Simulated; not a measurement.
# B2+ (doublet): correlated methods under varied settings at distance B1–B2 = 2.663 Å

Aim: run B2+ (doublet) at one geometry under a spread of methods and options, and see what each costs and gives.

Method: the settings change from run to run; program: unnamed code, Gaussian basis.

16 further runs of the same task are left out: 13 that didn't finish, 3 set aside as unsound or not needed. Runs told in other sessions of the task aren't counted.

## (1) What is computed

The geometry derives from a PBE0/def2-TZVP stationary point (not a proven minimum). One bond is set to the value named and the two fragments are kept rigid.

2 atoms, charge 1, spin multiplicity 2.

Atoms are counted from 1 here; the program's logs count them from 0.

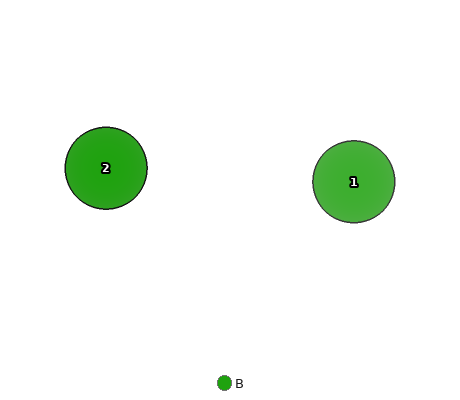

The structure; boron green; atoms are numbered from 1 in the order of the file.

Geometry (Å):

```xyz
2
B2
B     0.0000    0.0000    0.0000
B     0.0000    0.0000    2.6630
```

## (2) NEVPT2(7,4)/def2-SVPD

in.yaml

```yaml
crystal:
  periodic: [false, false, false]
  atoms:
    - {symbol: B, position_ang: [0.000000, 0.000000, 0.000000]}
    - {symbol: B, position_ang: [0.000000, 0.000000, 2.663000]}
basis:
  gaussian: {orbitals: def2-SVPD}
total_charge: 1
magnetization: {spin_polarized: false, initial_magnetization: 1}
correlation: {method: sc_nevpt2, electrons: all, active_space: {window: {electrons: 7, orbitals: 4}}}
```

Run with:

```
> dft run in.yaml --threads 1 --pin off --events-out ev --progress --plain --max-ram 2393MiB
```

Log:

```text
Functional definition: HF
  name "HF"
  cite "Fock, Z. Phys. 61, 126 (1930) doi:10.1007/BF01340294"
  parent pbe
  exchange = exact_x
  correlation = 0
398 factors; integrals over basis functions are off by at most 6.1e-4 eV
mean field evaluation 1: about -1326.3942 eV, gradient 2.4e0 eV
mean field evaluation 2: about -1326.3961 eV, gradient 2.4e0 eV
mean field evaluation 4: about -1326.4777 eV, gradient 2.3e-1 eV
mean field evaluation 8: about -1326.4772 eV, gradient 8.2e-7 eV
mean field evaluation 16: about -1326.4314 eV, gradient 4.4e-1 eV
mean field evaluation 32: about -1326.3887 eV, gradient 8.6e-1 eV
mean field -1326.47719170 eV, -48.7471376765 hartree, gradient 2.1e-6 eV, S^2 0.750000; 4 other end points of the search recorded, 0 dependent functions left out
reference -1326.47719170 eV, -48.7471376765 hartree; 5, 4 occupied and 35, 36 virtual orbitals, 398 factors
state -1326.47719170 eV, -48.7471376765 hartree
state -1326.47719170 eV, -48.7471376765 hartree; corrected -1328.18219121 eV, -48.8097952528 hartree
WARN: 3 active orbitals are nearly empty or full. The corrections depend on them more than the energy does, and are more stable in an active space without them
Total energy: -1328.18219121 eV, -48.8097952528 hartree
```

It took 0.33 s on 1 thread of Arm Neoverse V1, shared host.

From the report: 2 determinants; active occupations 2.00, 2.00, 2.00, 1.00. The report marks this result as in doubt.

## (3) CCSD(T) on ROHF/aug-cc-pVDZ

in.yaml

```yaml
crystal:
  periodic: [false, false, false]
  atoms:
    - {symbol: B, position_ang: [0.000000, 0.000000, 0.000000]}
    - {symbol: B, position_ang: [0.000000, 0.000000, 2.663000]}
basis:
  gaussian: {orbitals: aug-cc-pVDZ, fitting: {mean_field: def2-universal-jkfit}}
total_charge: 1
magnetization: {spin_polarized: false, initial_magnetization: 1}
correlation: {method: ccsd_t, electrons: all}
accuracy: high
```

Same command.

Log (excerpt; [...] marks lines left out):

```text
Functional definition: HF
  name "HF"
  cite "Fock, Z. Phys. 61, 126 (1930) doi:10.1007/BF01340294"
  parent pbe
[...]
150 factors; integrals over basis functions are off by at most 1.8e-1 eV
[...]
mean field -1328.18487183 eV, -48.8098937638 hartree, gradient 1.9e-8 eV, S^2 0.750000; 6 other end points of the search recorded, 0 dependent functions left out
[...]
determinant -1328.18487183 eV, -48.8098937638 hartree, with singles and doubles -1331.83076416 eV, -48.9438778357 hartree
determinant -1327.10044686 eV, -48.7700418812 hartree, with singles and doubles -1330.85740540 eV, -48.9081075610 hartree
determinant -1325.69549694 eV, -48.7184109240 hartree, with singles and doubles -1329.68793695 eV, -48.8651303881 hartree
reference -1328.18487183 eV, -48.8098937638 hartree; 5, 4 occupied and 41, 42 virtual orbitals, 150 factors
second order -2.25385832 eV of doubles, -0.11292563 eV of singles
cycle   1  -3.61562933 eV  change   -3.4e-2 eV  update   1.5e-2
[...]
cycle  21  -3.62114128 eV  change  -2.0e-10 eV  update  7.5e-10
perturbative correction -0.08141324 eV, -0.0029918814 hartree
Total energy: -1331.88742635 eV, -48.9459601327 hartree
```

It took 1.3 s on 1 thread of Arm Neoverse V1, shared host.

From the report: correlation -3.7026 eV; T1 0.027; largest double amplitude 0.10.

## (4) MP2 on ROHF/6-31G

in.yaml

```yaml
crystal:
  periodic: [false, false, false]
  atoms:
    - {symbol: B, position_ang: [0.000000, 0.000000, 0.000000]}
    - {symbol: B, position_ang: [0.000000, 0.000000, 2.663000]}
basis:
  gaussian: {orbitals: 6-31G}
total_charge: 1
magnetization: {spin_polarized: false, initial_magnetization: 1}
correlation: {method: mp2, electrons: all}
```

The command is unchanged.

Log:

```text
Functional definition: HF
  name "HF"
  cite "Fock, Z. Phys. 61, 126 (1930) doi:10.1007/BF01340294"
  parent pbe
  exchange = exact_x
  correlation = 0
252 factors; integrals over basis functions are off by at most 1.8e-4 eV
mean field evaluation 1: about -1327.9194 eV, gradient 2.2e0 eV
mean field evaluation 2: about -1327.9198 eV, gradient 2.2e0 eV
mean field evaluation 4: about -1327.9699 eV, gradient 1.4e-1 eV
mean field evaluation 8: about -1327.9701 eV, gradient 8.9e-5 eV
mean field evaluation 16: about -1326.3685 eV, gradient 7.7e0 eV
mean field -1327.97005452 eV, -48.8019993731 hartree, gradient 2.5e-6 eV, S^2 0.750000; 4 other end points of the search recorded, 0 dependent functions left out
mean field evaluation 32: about -1328.2965 eV, gradient 2.6e-1 eV
reference -1327.97005452 eV, -48.8019993731 hartree; 5, 4 occupied and 13, 14 virtual orbitals, 252 factors
second order -1.70291842 eV of doubles, -0.09816327 eV of singles
Total energy: -1329.77113621 eV, -48.8681879046 hartree
```

Wall time 0.12 s (1 thread of Arm Neoverse V1, shared host).

## (5) MRCISD+Q(9,5)/STO-3G

in.yaml

```yaml
crystal:
  periodic: [false, false, false]
  atoms:
    - {symbol: B, position_ang: [0.000000, 0.000000, 0.000000]}
    - {symbol: B, position_ang: [0.000000, 0.000000, 2.663000]}
basis:
  gaussian: {orbitals: STO-3G, fitting: {mean_field: def2-universal-jkfit}}
total_charge: 1
magnetization: {spin_polarized: false, initial_magnetization: 1}
correlation: {method: fic_mrcisd_q, electrons: all, active_space: {window: {electrons: 9, orbitals: 5}}}
accuracy: high
```

The command is unchanged.

Log (excerpt; [...] marks lines left out):

```text
Functional definition: HF
  name "HF"
  cite "Fock, Z. Phys. 61, 126 (1930) doi:10.1007/BF01340294"
  parent pbe
[...]
150 factors; integrals over basis functions are off by at most 3.1e-3 eV
[...]
mean field -1310.69417987 eV, -48.1671226897 hartree, gradient 5.2e-10 eV, S^2 0.750000; 4 other end points of the search recorded, 0 dependent functions left out
reference -1310.69417987 eV, -48.1671226897 hartree; 5, 4 occupied and 5, 6 virtual orbitals, 150 factors
state -1310.69417987 eV, -48.1671226897 hartree
contracted CI cycle   1: correlation 0.00000000 eV, 0.0000000000 hartree, residual 7.69e0 eV
contracted CI cycle   2: correlation -2.35412260 eV, -0.0865124100 hartree, residual 3.42e0 eV
contracted CI cycle   3: correlation -2.70553526 eV, -0.0994265870 hartree, residual 7.63e-1 eV
contracted CI cycle   4: correlation -2.73038846 eV, -0.1003399252 hartree, residual 3.93e-1 eV
[...]
contracted CI cycle   8: correlation -2.73297550 eV, -0.1004349970 hartree, residual 3.39e-3 eV
contracted CI cycle   9: correlation -2.73297567 eV, -0.1004350034 hartree, residual 1.35e-3 eV
contracted CI cycle  10: correlation -2.73297571 eV, -0.1004350050 hartree, residual 6.29e-4 eV
contracted CI cycle  11: correlation -2.73297572 eV, -0.1004350052 hartree, residual 1.36e-4 eV
contracted CI cycle  12: correlation -2.73297572 eV, -0.1004350052 hartree, residual 8.76e-5 eV
contracted CI cycle  13: correlation -2.73297572 eV, -0.1004350052 hartree, residual 4.24e-5 eV
contracted CI cycle  14: correlation -2.73297572 eV, -0.1004350052 hartree, residual 1.19e-5 eV
contracted CI cycle  15: correlation -2.73297572 eV, -0.1004350052 hartree, residual 5.06e-6 eV
contracted CI cycle  16: correlation -2.73297572 eV, -0.1004350052 hartree, residual 5.89e-7 eV
state -1310.69417987 eV, -48.1671226897 hartree; corrected -1313.82549953 eV, -48.2821965647 hartree
Total energy: -1313.82549953 eV, -48.2821965647 hartree
```

Wall time 0.33 s (1 thread of Arm Neoverse V1, shared host).

From the report: 3 determinants; active occupations 2.00, 2.00, 2.00, 2.00, 1.00.

## (6) CCSD(T) on UHF/def2-mTZVP

in.yaml

```yaml
crystal:
  periodic: [false, false, false]
  atoms:
    - {symbol: B, position_ang: [0.000000, 0.000000, 0.000000]}
    - {symbol: B, position_ang: [0.000000, 0.000000, 2.663000]}
basis:
  gaussian: {orbitals: def2-mTZVP}
total_charge: 1
magnetization: {spin_polarized: true, initial_magnetization: 1}
correlation: {method: ccsd_t, electrons: outside_noble_gas}
output: {forces: true}
```

Launched as before.

Log (excerpt; [...] marks lines left out):

```text
Functional definition: HF
  name "HF"
  cite "Fock, Z. Phys. 61, 126 (1930) doi:10.1007/BF01340294"
  parent pbe
[...]
346 factors; integrals over basis functions are off by at most 3.0e-4 eV
[...]
mean field -1328.57143985 eV, -48.8240998765 hartree, gradient 1.2e-6 eV, S^2 0.866564; 6 other end points of the search recorded, 0 dependent functions left out
determinant -1328.57143985 eV, -48.8240998765 hartree, with singles and doubles -1331.77947710 eV, -48.9419930709 hartree
determinant -1327.12748102 eV, -48.7710353680 hartree, with singles and doubles -1330.75900224 eV, -48.9044913114 hartree
determinant -1325.81273874 eV, -48.7227194807 hartree, with singles and doubles -1329.68365567 eV, -48.8649730539 hartree
2 core orbitals not correlated: weight in the atoms' cores, before any rotation towards them, 1.000 or more for the frozen orbitals, at most 0.000 for the correlated occupied ones
reference -1328.57143985 eV, -48.8240998765 hartree; 3, 2 occupied and 33, 34 virtual orbitals, 346 factors
second order -1.90188509 eV of doubles, -0.00000000 eV of singles
cycle   1  -3.11989469 eV  change   -4.3e-2 eV  update   2.3e-2
[...]
cycle  13  -3.13331289 eV  change    1.1e-8 eV  update   1.8e-7
perturbative correction -0.06470184 eV, -0.0023777488 hartree
[...]
Total energy: -1331.76945458 eV, -48.9416247501 hartree
Atom 0 at     0.000000     0.000000     0.000000 Å, force     0.000000    -0.000000     0.807368 eV/Å
Atom 1 at     0.000000     0.000000     2.663000 Å, force     0.000000    -0.000000    -0.807368 eV/Å
Dipole moment:    -0.000000     0.000000    -0.000000 e Å
```

It took 1.5 s on 1 thread of Arm Neoverse V1, shared host.

From the report: ⟨S²⟩ of the determinant 0.867 (pure doublet: 0.75); correlation -3.1980 eV; T1 0.042; largest double amplitude 0.10.

## (7) BCCD on UHF/def2-SVPD

in.yaml

```yaml
crystal:
  periodic: [false, false, false]
  atoms:
    - {symbol: B, position_ang: [0.000000, 0.000000, 0.000000]}
    - {symbol: B, position_ang: [0.000000, 0.000000, 2.663000]}
basis:
  gaussian: {orbitals: def2-SVPD}
total_charge: 1
magnetization: {spin_polarized: true, initial_magnetization: 1}
correlation: {method: bccd, electrons: valence, diis_vectors: 2}
output: {forces: true}
```

Same command.

Log (excerpt; [...] marks lines left out):

```text
Functional definition: HF
  name "HF"
  cite "Fock, Z. Phys. 61, 126 (1930) doi:10.1007/BF01340294"
  parent pbe
[...]
398 factors; integrals over basis functions are off by at most 6.1e-4 eV
[...]
mean field -1326.86044462 eV, -48.7612219615 hartree, gradient 3.1e-6 eV, S^2 0.879694; 6 other end points of the search recorded, 0 dependent functions left out
determinant -1326.86044462 eV, -48.7612219615 hartree, with singles and doubles -1330.11796422 eV, -48.8809335987 hartree
determinant -1325.43934612 eV, -48.7089975547 hartree, with singles and doubles -1329.12875409 eV, -48.8445807968 hartree
determinant -1324.07489219 eV, -48.6588547979 hartree, with singles and doubles -1328.00769644 eV, -48.8033826884 hartree
2 core orbitals not correlated: weight in the atoms' cores, before any rotation towards them, 1.000 or more for the frozen orbitals, at most 0.000 for the correlated occupied ones
reference -1326.86044462 eV, -48.7612219615 hartree; 3, 2 occupied and 35, 36 virtual orbitals, 398 factors
second order -1.90947732 eV of doubles, -0.00000000 eV of singles
cycle   1  -3.21613213 eV  change   -3.5e-2 eV  update   2.2e-2
[...]
cycle  19  -3.20514152 eV  change   -8.4e-8 eV  update   1.2e-7
[...]
Total energy: -1330.06558614 eV, -48.8790087398 hartree
Atom 0 at     0.000000     0.000000     0.000000 Å, force    -0.000000    -0.000000     0.774885 eV/Å
Atom 1 at     0.000000     0.000000     2.663000 Å, force     0.000000    -0.000000    -0.774885 eV/Å
Dipole moment:    -0.000000     0.000000    -0.000000 e Å
```

Run time: 2.3 s. Hardware: 1 thread of Arm Neoverse V1, shared host.

From the report: ⟨S²⟩ of the determinant 0.880 (pure doublet: 0.75); correlation -3.2051 eV; largest double amplitude 0.11.

## (8) CASCI(3,7)/STO-3G

in.yaml

```yaml
crystal:
  periodic: [false, false, false]
  atoms:
    - {symbol: B, position_ang: [0.000000, 0.000000, 0.000000]}
    - {symbol: B, position_ang: [0.000000, 0.000000, 2.663000]}
basis:
  gaussian: {orbitals: STO-3G}
total_charge: 1
magnetization: {spin_polarized: false, initial_magnetization: 1}
correlation: {active_space: {window: {electrons: 3, orbitals: 7}, fixed_orbitals: true, states: [{multiplicity: 2, weights: [1, 1, 1, 1]}], root: 2}}
output: {forces: true}
```

Same command.

Log (excerpt; [...] marks lines left out):

```text
Functional definition: HF
  name "HF"
  cite "Fock, Z. Phys. 61, 126 (1930) doi:10.1007/BF01340294"
  parent pbe
[...]
149 factors; integrals over basis functions are off by at most 1.9e-8 eV
[...]
mean field -1310.68727292 eV, -48.1668688640 hartree, gradient 1.5e-6 eV, S^2 0.750000; 4 other end points of the search recorded, 0 dependent functions left out
reference -1310.68727292 eV, -48.1668688640 hartree; 5, 4 occupied and 5, 6 virtual orbitals, 149 factors
state -1311.68265058 eV, -48.2034483182 hartree
state -1310.39258179 eV, -48.1560391648 hartree
state -1310.39258179 eV, -48.1560391648 hartree
state -1309.51346023 eV, -48.1237320433 hartree
[...]
Total energy: -1310.39258179 eV, -48.1560391648 hartree
Atom 0 at     0.000000     0.000000     0.000000 Å, force     0.000000     0.000000     2.068518 eV/Å
Atom 1 at     0.000000     0.000000     2.663000 Å, force    -0.000000    -0.000000    -2.068518 eV/Å
Dipole moment:    -0.000000     0.000000    -0.000000 e Å
```

Run time: 0.09 s. Hardware: 1 thread of Arm Neoverse V1, shared host.

From the report: 21 determinants; active occupations (of the averaged states) 1.87, 0.32, 0.27, 0.25, 0.24, 0.03, 0.02.

## (9) CCSD on UHF/cc-pVTZ

in.yaml

```yaml
crystal:
  periodic: [false, false, false]
  atoms:
    - {symbol: B, position_ang: [0.000000, 0.000000, 0.000000]}
    - {symbol: B, position_ang: [0.000000, 0.000000, 2.663000]}
basis:
  gaussian: {orbitals: cc-pVTZ}
total_charge: 1
magnetization: {spin_polarized: true, initial_magnetization: 1}
correlation: {method: ccsd, electrons: outside_noble_gas}
```

The command is unchanged.

Log (excerpt; [...] marks lines left out):

```text
Functional definition: HF
  name "HF"
  cite "Fock, Z. Phys. 61, 126 (1930) doi:10.1007/BF01340294"
  parent pbe
[...]
357 factors; integrals over basis functions are off by at most 7.5e-4 eV
[...]
mean field -1328.63241188 eV, -48.8263405570 hartree, gradient 1.3e-6 eV, S^2 0.866327; 6 other end points of the search recorded, 0 dependent functions left out
determinant -1328.63241188 eV, -48.8263405570 hartree, with singles and doubles -1332.16479656 eV, -48.9561532999 hartree
determinant -1327.23140644 eV, -48.7748545570 hartree, with singles and doubles -1331.17044489 eV, -48.9196115499 hartree
determinant -1325.83469248 eV, -48.7235262655 hartree, with singles and doubles -1330.01902104 eV, -48.8772975039 hartree
2 core orbitals not correlated: weight in the atoms' cores, before any rotation towards them, 1.000 or more for the frozen orbitals, at most 0.000 for the correlated occupied ones
reference -1328.63241188 eV, -48.8263405570 hartree; 3, 2 occupied and 55, 56 virtual orbitals, 357 factors
second order -2.23128138 eV of doubles, -0.00000000 eV of singles
cycle   1  -3.40923308 eV  change   -1.0e-1 eV  update   2.6e-2
[...]
cycle  10  -3.43693539 eV  change    2.0e-6 eV  update   3.4e-6
Total energy: -1332.06934726 eV, -48.9526456029 hartree
```

Wall time 1.4 s (1 thread of Arm Neoverse V1, shared host).

From the report: ⟨S²⟩ of the determinant 0.866 (pure doublet: 0.75); correlation -3.4369 eV; T1 0.041; largest double amplitude 0.10.

## (10) CCSDT(Q)/B on UHF/def2-mTZVP

in.yaml

```yaml
crystal:
  periodic: [false, false, false]
  atoms:
    - {symbol: B, position_ang: [0.000000, 0.000000, 0.000000]}
    - {symbol: B, position_ang: [0.000000, 0.000000, 2.663000]}
basis:
  gaussian: {orbitals: def2-mTZVP}
total_charge: 1
magnetization: {spin_polarized: true, initial_magnetization: 1}
correlation: {method: ccsdt_q_b, electrons: valence, diis_vectors: 2}
```

The command is unchanged.

Log (excerpt; [...] marks lines left out):

```text
Functional definition: HF
  name "HF"
  cite "Fock, Z. Phys. 61, 126 (1930) doi:10.1007/BF01340294"
  parent pbe
[...]
615 factors; integrals over basis functions are off by at most 2.2e-7 eV
[...]
mean field -1328.57143994 eV, -48.8240998798 hartree, gradient 1.2e-6 eV, S^2 0.866565; 6 other end points of the search recorded, 0 dependent functions left out
determinant -1328.57143994 eV, -48.8240998798 hartree, with singles and doubles -1331.77948314 eV, -48.9419932930 hartree
determinant -1327.12748784 eV, -48.7710356189 hartree, with singles and doubles -1330.75901620 eV, -48.9044918244 hartree
determinant -1325.81274378 eV, -48.7227196658 hartree, with singles and doubles -1329.68366502 eV, -48.8649733975 hartree
2 core orbitals not correlated: weight in the atoms' cores, before any rotation towards them, 1.000 or more for the frozen orbitals, at most 0.000 for the correlated occupied ones
reference -1328.57143994 eV, -48.8240998798 hartree; 3, 2 occupied and 33, 34 virtual orbitals, 615 factors
second order -1.90189274 eV of doubles, -0.00000000 eV of singles
cycle   1  -2.49833052 eV  change   -6.0e-1 eV  update   9.4e-2
[...]
cycle  25  -3.21746962 eV  change   -4.4e-7 eV  update   4.2e-7
perturbative correction -0.00181558 eV, -0.0000667212 hartree
Total energy: -1331.79072514 eV, -48.9424064286 hartree
```

Wall time 6.5 s (1 thread of Arm Neoverse V1, shared host).

From the report: ⟨S²⟩ of the determinant 0.867 (pure doublet: 0.75); correlation -3.2193 eV; T1 0.044; largest double amplitude 0.11.

## (11) The runs in one table

Where basis and cores are those of an earlier FCI/cc-pVTZ run (-1332.1912 eV), and the records show the same count of frozen orbitals and kind of state, the miss against it is given; a blank cell means that this couldn't be shown. † marks a result that the program doubts.

```
                                           level         correlated  functions  energy (eV)  from FCI (meV)    time
                         NEVPT2(7,4)/def2-SVPD †                all         40   -1328.1822                  0.33 s
                     CCSD(T) on ROHF/aug-cc-pVDZ                all         46   -1331.8874                   1.3 s
                               MP2 on ROHF/6-31G                all         18   -1329.7711                  0.12 s
                            MRCISD+Q(9,5)/STO-3G                all         10   -1313.8255                  0.33 s
                       CCSD(T) on UHF/def2-mTZVP  outside noble gas         38   -1331.7695                   1.5 s
                           BCCD on UHF/def2-SVPD            valence         40   -1330.0656                   2.3 s
CASCI(3,7)/STO-3G (excited root 2 of an average)                            10   -1310.3926                  0.09 s
                             CCSD on UHF/cc-pVTZ  outside noble gas         60   -1332.0693           121.9   1.4 s
                    CCSDT(Q)/B on UHF/def2-mTZVP            valence         38   -1331.7907                   6.5 s
```

## (12) Outcome

| quantity | value |
| --- | --- |
| runs | 9 |
| quickest | CASCI(3,7)/STO-3G (excited root 2 of an average), 0.09 s |
| slowest | CCSDT(Q)/B on UHF/def2-mTZVP, 6.5 s |

**Reading.** Total energies in different bases, with other cores or another treatment of relativity can't be set against each other. CCSDT(Q)/B on UHF/def2-mTZVP took 72 times as long as CASCI(3,7)/STO-3G (excited root 2 of an average); the jobs differ in more than the method.
